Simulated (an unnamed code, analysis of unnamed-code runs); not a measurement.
# V_Cl (site 2) in AlCl3 (C2/m), charge 0, part 2 of 2

How does the lattice of AlCl3 (C2/m) respond to V_Cl (site 2) at charge 0, and which states lie at the filling edge? The model is a cell of 64 host atoms with 1 Cl taken out.

unnamed code; plane-wave PAW DFT, LDA; relaxation and single points of a defect supercell.

So far: Starting point; Relaxing the atoms, LDA.

**3. Single point on the relaxed structure**

Level of this step: plane-wave PAW DFT, LDA; single point of a neutral defect supercell on the structure relaxed with LDA (unnamed code).

This run also reports how far each state near the gap is spread, and the spin density at the nuclei.

Input file q0_M1.point/input.yaml:

```yaml
crystal:
  checkpoint: "../q0_M1.relax_smeared.run"
  host: checkpoint
basis:
  ecutwfc: 420
  xc_grid: 2
hamiltonian:
  xc: lda
kpoints:
  mp_grid: { grid: [1, 1, 1] }
magnetization:
  spin_polarized: true
  initial_magnetization: 1
  spin_locking: { lock_magnetization: hard }
scf:
  occupations: { method: fermi_dirac, width: 0.01 }
  max_iter: 60
output:
  forces: true
  eigenvalues: true
  charged_corrections:
    epsilon: [3.4, 3.4, 3.03]
    static_epsilon: [6.45, 6.46, 3.66]
    defect_position: [0.535326, 0.712609, 0.384394]
  eigenstates: { localisation: true }
  populations: true
  efg: {}
  band_densities: [{ bands: [v1, v1] }, { bands: [c1, c1] }]
  write_density: true
  write_potential: true
  volumetric_format: npy
  elf: true
checkpoint:
  write: "../q0_M1.point.run"
  compress: false
  write_wavefunctions: false
  write_every: 100000
```

Command:

```bash
dft run input.yaml --threads 4 --pin off --max-ram 7536MiB --backend cpu --events-out ev --progress --plain --runs-dir out
```

Numbers of over 12 decimals in the logs are rounded to 6 here.

Log:

```text
[...]
crystal.checkpoint: the structure is that of <dir>, a `relax` run, at its step 9: its result, under lda at a charge of 0 e; 63 atoms read, 0 with a starting moment; no density is read with it (checkpoint.read); crystal.structure_sha256 for this input is
[...]
Crystal: 63 atoms, lattice volume = 1344.280 Å³
Basis set: ecut = 420 eV, 26281 PW (Γ), exchange–correlation on 160×160×162 points (8 copies of the dense FFT grid, shifted against one another)
Bands: 252, of which v1, the nominal top of the filled ones, is band 189 counted from 1 (188 counted from 0)
Symmetry: 1 space group operations
[...]
k-points: 1
[...]
Starting moments: Σ|m| = 1 μB on 63 of 63 sites
[...]
SCF iter   1: F=—  HF=-57378.551703 eV  |F-HF|=—  |Δ(HF+E_count)|=         —  Δρ=1.59e-2 (↑1.58e-2 ↓1.59e-2)  dr2=1.95e1  dr2_m=7.55e-2  M=1.000 μB ∫|m|=1.017 μB  β_m=0.30  ethr=3.10e-3  ⟨swp⟩=7.0  Hψ=2316  notcnv=0  defer=80
[...]
SCF iter   9: F=-57372.295553 eV  HF=-57372.295553 eV  |F-HF|=3.86e-9  |Δ(HF+E_count)|=   2.36e-9  Δρ=4.31e-7 (↑4.22e-7 ↓4.31e-7)  dr2=2.20e-8  dr2_m=8.55e-11  M=1.000 μB ∫|m|=1.026 μB  ethr=2.65e-11  ⟨swp⟩=25.5  Hψ=4866  notcnv=0
SCF 1 converged in 9 iterations: F = -57372.295553 eV  dr2 = 2.20e-8
[...]
SCF converged after 9 iterations
Stability checked in part: among states of this total moment the steps that led to this state did not find it unstable. No probe was made; neither looks for a lower state of another moment (fixed_total_moment; see scf.lower_state_search)
Magnetization: 1.0000 μB (189.0000 up, 188.0000 down)
Absolute magnetization: 1.0279 μB (∫|ρ↑−ρ↓|, with the PAW one-centre terms)
[...]
Per-site moments (μB) at R_I (Å): [(0.00053134, 0.948456), (0.000180863, 0.948921), (0.017567, 0.947775), [... 60 left out ...]
Free energy (F): -57372.295553 eV
[...]
Internal energy: -57372.295553 eV  (E = F + TS)
E sigma→0 (E₀):  -57372.295553 eV
Fermi energy:    5.627924 (↑ 6.178090, ↓ 4.225122) eV
[...]
--- Forces (eV/Å), atoms counted from 1 ---
  atom   1  Al     0.00044761     0.00064614     0.00095718
  atom   2  Al    -0.00003523    -0.00009341     0.00052536
  atom   3  Cl     0.00154215     0.00315462     0.00079380
  [... 15 atoms left out ...]
  atom  19  Cl    -0.00056235    -0.00078416    -0.00133833
  [... 3 atoms left out ...]
  atom  23  Cl     0.00129384    -0.00026106    -0.00034736
  atom  24  Cl     0.00130338     0.00073603    -0.00164723
  atom  25  Al    -0.00125189    -0.00351360    -0.00136917
  [... 6 atoms left out ...]
  atom  32  Cl    -0.00154121     0.00067973     0.00059515
  [... 6 atoms left out ...]
  atom  39  Cl    -0.00246314    -0.00065031     0.00097989
  [... 17 atoms left out ...]
  atom  57  Al     0.00057449     0.00048616    -0.00028104
  [... 1 atom left out ...]
  atom  59  Cl     0.00061396     0.00006635    -0.00114792
  atom  60  Cl     0.00136988    -0.00156198    -0.00023682
  [... 3 atoms left out ...]
  max |Σ_I F_I| component: 3.27e-6 eV/Å
--- PAW observables at the nuclei: V_zz in 10²¹ V/m², potentials from the cell's mean, atoms counted from 1 ---
  [... 4 lines on atoms farther from the defect left out ...]
  atom   3  Cl V_zz =   -11.162083   η = 0.7260   by run symmetry: allowed
            electrostatic potential = -1773.846846 V   contact ρ = 23906.349171 e/Å³   contact ρ_s (e/Å³): all electrons +0.257317, valence +0.265200
  [... 30 lines on atoms farther from the defect left out ...]
  atom  19  Cl V_zz =   -12.417799   η = 0.7130   by run symmetry: allowed
[...]
atom  23  Cl V_zz =   -12.354954   η = 0.7261   by run symmetry: allowed
[...]
atom  24  Cl V_zz =   -11.819366   η = 0.5661   by run symmetry: allowed
[...]
atom  25  Al V_zz =    +0.526584   η = 0.3285   by run symmetry: allowed
[...]
atom  32  Cl V_zz =   -12.383628   η = 0.0902   by run symmetry: allowed
[...]
atom  39  Cl V_zz =   -11.143601   η = 0.7342   by run symmetry: allowed
[...]
atom  57  Al V_zz =    +0.528496   η = 0.3541   by run symmetry: allowed
[...]
atom  59  Cl V_zz =   -11.107494   η = 0.7406   by run symmetry: allowed
[...]
atom  60  Cl V_zz =   -11.034929   η = 0.7618   by run symmetry: allowed
[...]
--- Band table (eV) ---
[...]
--- Löwdin populations: 63 sites ---
  site symbol       q [e]    m [muB]
     0     Al      2.2501     0.0017
     1     Al      2.2488     0.0007
     2     Cl      7.1770     0.0225
  [... 15 atoms left out ...]
    18     Cl      7.1803     0.0217
  [... 3 atoms left out ...]
    22     Cl      7.1788     0.0212
    23     Cl      7.1808     0.0003
    24     Al      2.3707     0.3320
  [... 6 atoms left out ...]
    31     Cl      7.1677     0.1092
  [... 6 atoms left out ...]
    38     Cl      7.1758     0.0218
  [... 17 atoms left out ...]
    56     Al      2.3711     0.3329
  [... 1 atom left out ...]
    58     Cl      7.1784     0.0259
    59     Cl      7.1763     0.0267
  [... 3 atoms left out ...]
  spilling = 0.008789 (of n_electrons = 377.000000)
--- Band densities, each state counted as filled ---
  window                                       electrons  max residual (eV)  cut levels
  bands: [v1, v1]                    1.000000 + 1.000000             1.8e-4           0
  bands: [c1, c1]                    1.000000 + 1.000000             2.9e-4           0
```

The job ended after 17 s (4 threads of Intel Xeon Platinum 8488C (Sapphire Rapids), shared host; peak memory 2.1 GiB).

From eigenstates.tsv, first k-point; energies on the run's zero. The participation number counts the atoms that a state is spread over, of 63; bands count from 0.

| spin | band | energy (eV) | occupation | participation | largest share on | share |
| --- | --- | --- | --- | --- | --- | --- |
| down | 182 | 2.198 | 1.00 | 29.7 | Cl52 | 0.07 |
| down | 183 | 2.206 | 1.00 | 31.2 | Cl61 | 0.06 |
| down | 184 | 2.226 | 1.00 | 35.9 | Cl13 | 0.06 |
| down | 185 | 2.248 | 1.00 | 33.4 | Cl19 | 0.06 |
| down | 186 | 2.252 | 1.00 | 31.7 | Cl6 | 0.06 |
| down | 187 | 2.408 | 1.00 | 36.0 | Cl38 | 0.04 |
| down | 188 | 6.043 | 0.00 | 5.9 | Al57 | 0.27 |
| down | 189 | 7.317 | 0.00 | 41.8 | Al57 | 0.08 |
| down | 190 | 7.356 | 0.00 | 46.8 | Al9 | 0.05 |
| down | 191 | 7.417 | 0.00 | 41.4 | Al41 | 0.06 |
| down | 192 | 7.696 | 0.00 | 30.3 | Al25 | 0.09 |
| up | 183 | 2.203 | 1.00 | 31.8 | Cl22 | 0.05 |
| up | 184 | 2.221 | 1.00 | 36.5 | Cl13 | 0.06 |
| up | 185 | 2.244 | 1.00 | 33.5 | Cl36 | 0.06 |
| up | 186 | 2.249 | 1.00 | 29.9 | Cl6 | 0.06 |
| up | 187 | 2.404 | 1.00 | 35.5 | Cl38 | 0.04 |
| up | 188 | 5.213 | 1.00 | 5.4 | Al57 | 0.28 |
| up | 189 | 7.143 | 0.00 | 11.7 | Al57 | 0.19 |
| up | 190 | 7.344 | 0.00 | 36.1 | Al10 | 0.07 |
| up | 191 | 7.387 | 0.00 | 30.8 | Al41 | 0.08 |
| up | 192 | 7.604 | 0.00 | 39.2 | Al34 | 0.06 |
| up | 193 | 7.771 | 0.00 | 27.2 | Al2 | 0.12 |

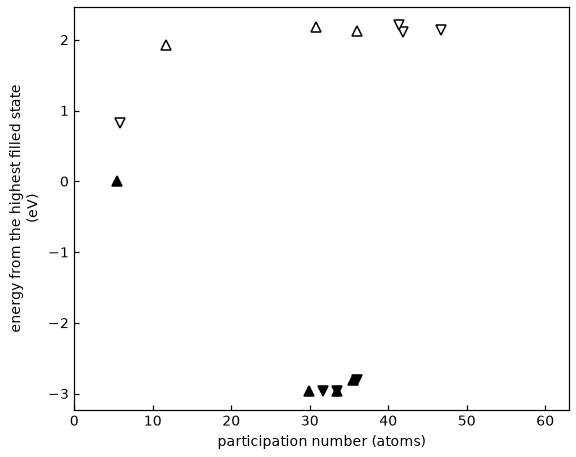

States next to the filling edge at the first k-point: energy against spread. Filled marks are occupied, open marks empty; triangles up and down are the spins.

Under LDA at the zone centre alone, the highest filled state is spin up, spread over 5 of 63 atoms, and the lowest empty one, 0.83 eV above it, is spin down, spread over 6 of 63 atoms.

Löwdin populations of the atoms near the centre, and their excess over far atoms of the same element, which can also hold differences between inequivalent host sites (the log counts sites from 0):

| atom | distance from the centre (Å) | electrons | excess |
| --- | --- | --- | --- |
| Al57 | 2.28 | 2.371 | 0.122 |
| Al25 | 2.28 | 2.371 | 0.121 |
| Cl3 | 3.06 | 7.177 | -0.004 |
| Cl39 | 3.08 | 7.176 | -0.005 |
| Cl19 | 3.26 | 7.180 | 0.000 |
| Cl23 | 3.26 | 7.179 | -0.002 |
| Cl60 | 3.30 | 7.176 | -0.004 |
| Cl59 | 3.31 | 7.178 | -0.002 |

The largest moments in the atoms' spheres: Cl32 0.09, Al57 0.08, Al25 0.08, Cl60 0.02, Cl59 0.02, Cl19 0.02 μB.

Isotropic hyperfine couplings from the contact spin densities (Fermi contact term with core polarisation, no dipolar part), the largest:

| atom | isotope | distance from the centre (Å) | contact spin density (e/Å³) | A (MHz) |
| --- | --- | --- | --- | --- |
| Al57 | 27Al | 2.28 | 2.97 | 512.6 |
| Al25 | 27Al | 2.28 | 2.94 | 508.5 |
| Cl32 | 35Cl | 3.33 | 0.841 | 54.6 |
| Cl19 | 35Cl | 3.26 | 0.468 | 30.4 |
| Cl23 | 35Cl | 3.26 | 0.457 | 29.7 |
| Al10 | 27Al | 5.23 | 0.0982 | 17.0 |
| Cl3 | 35Cl | 3.06 | 0.257 | 16.7 |
| Al9 | 27Al | 5.23 | 0.0954 | 16.5 |
| Cl39 | 35Cl | 3.08 | 0.245 | 15.9 |
| Cl60 | 35Cl | 3.30 | 0.230 | 14.9 |

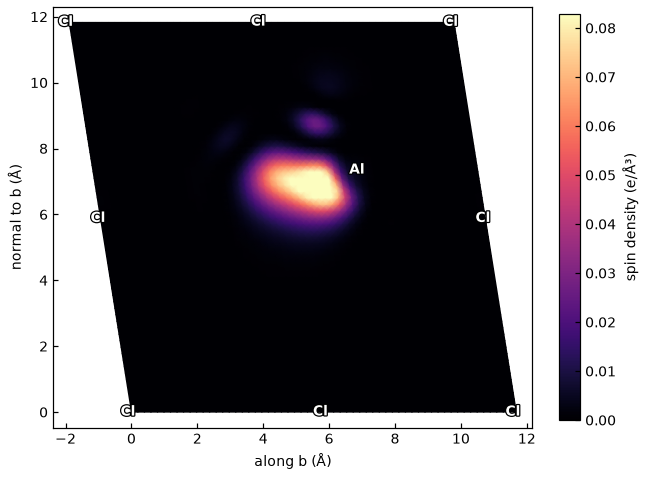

Spin density in the bc plane at fractional x = 0.535, through the centre, with atoms of Cl and Al within 0.45 Å of it.

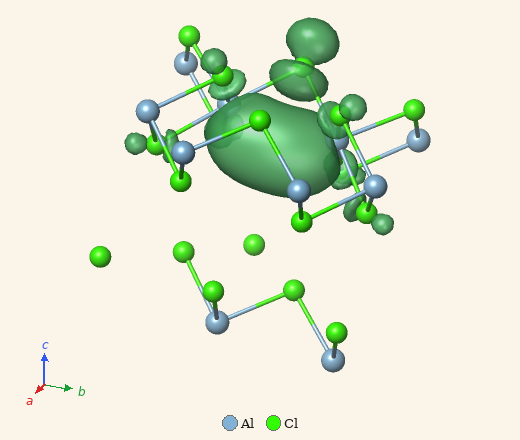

Surface of spin density = 0.011 e/Å³, which holds about 70 % of the integral of its size. Atoms within 5.5 Å of the centre are drawn. Bonds to atoms that aren't drawn are left out.

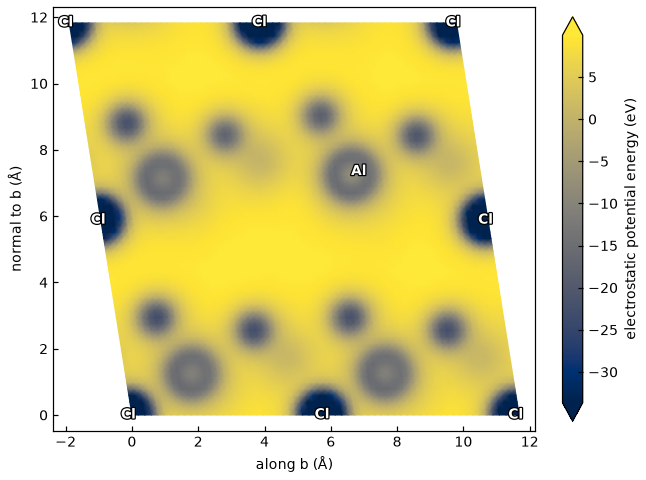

Electrostatic potential energy in the bc plane at fractional x = 0.535, through the centre, with atoms of Cl and Al within 0.45 Å of it. With pseudopotentials it is smooth inside the atoms' cores, unlike the true potential.

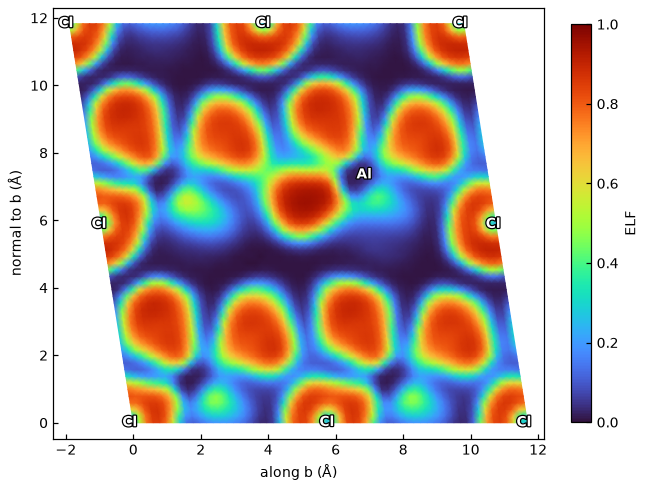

ELF in the bc plane at fractional x = 0.535, through the centre, with atoms of Cl and Al within 0.45 Å of it. It is the smooth field of the valence electrons, not physical close to the nuclei.

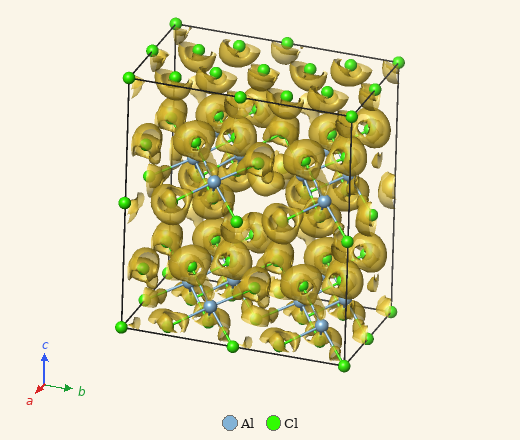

Surface of ELF = 0.85. Bonds to atoms that aren't drawn are left out.

From the caveats of place-levels on the LDA run of this state at the zone centre alone, each cut to its opening words:

- charge 0 (1 μB): its only k-point is the zone centre, where a defect's energies can be off by tenths of an eV or more

**4. Outcome**

```
charge                                                                 : 0
total moment                                                           : 1.00 μB, locked in the input
energy gained in the first finished relaxation of this state as set up : 1.60 eV, from the randomly displaced start
largest displacement from the ideal sites                              : 0.21 Å
atoms nearest to the centre                                            : Al 2.28, Al 2.28, Cl 3.06, Cl 3.08, Cl 3.26, Cl 3.26, Cl 3.30, Cl 3.31 Å
highest filled state at the first k-point                              : spin up, spread over 5 of 63 atoms
lowest empty state at the first k-point                                : 0.83 eV above it, spin down, spread over 6 of 63 atoms
largest contact hyperfine coupling                                     : 513 MHz (27Al, Al57)
```

In words: At charge 0 the cell relaxes by 1.60 eV from its start (a figure that depends in part on that start) in its first finished relaxation; after the last one (LDA) atoms stand up to 0.21 Å from the ideal sites; at the first k-point the highest filled state is spread over 5 of 63 atoms and the lowest empty one lies 0.83 eV above it. place-levels (LDA) holds charge 0 at 1 μB, and puts (+1/0) at 3.39 eV above the valence top, with a gap of 4.91 eV. The energy fell by 1.602 eV from the randomly displaced start; against the sites as typed, Cl3 ends farthest off, by 0.21 Å, once the mean shift is taken out. What this leaves open: sampling at the zone centre alone can move energies of charged and open-shell states by tenths of an eV or more in cells of this size; LDA makes the gap too small and tends to spread out bound carriers.

[Logs are printed without paths, hosts, clocks, repeated set-up lines and the standing remarks that a program may print on its own settings, such as how far it seeks lower states.]

[Hosts, paths, dates, database ids (printed as entryN), source tags and the programs' standing remarks are cut or masked in the printed files.]

[A defect's name tells the site on which it was built; relaxed atoms can leave that site.]

[For some hosts the program warned that the k-mesh of the response run may be too coarse for force constants and the static dielectric constant; such warnings are not shown here.]
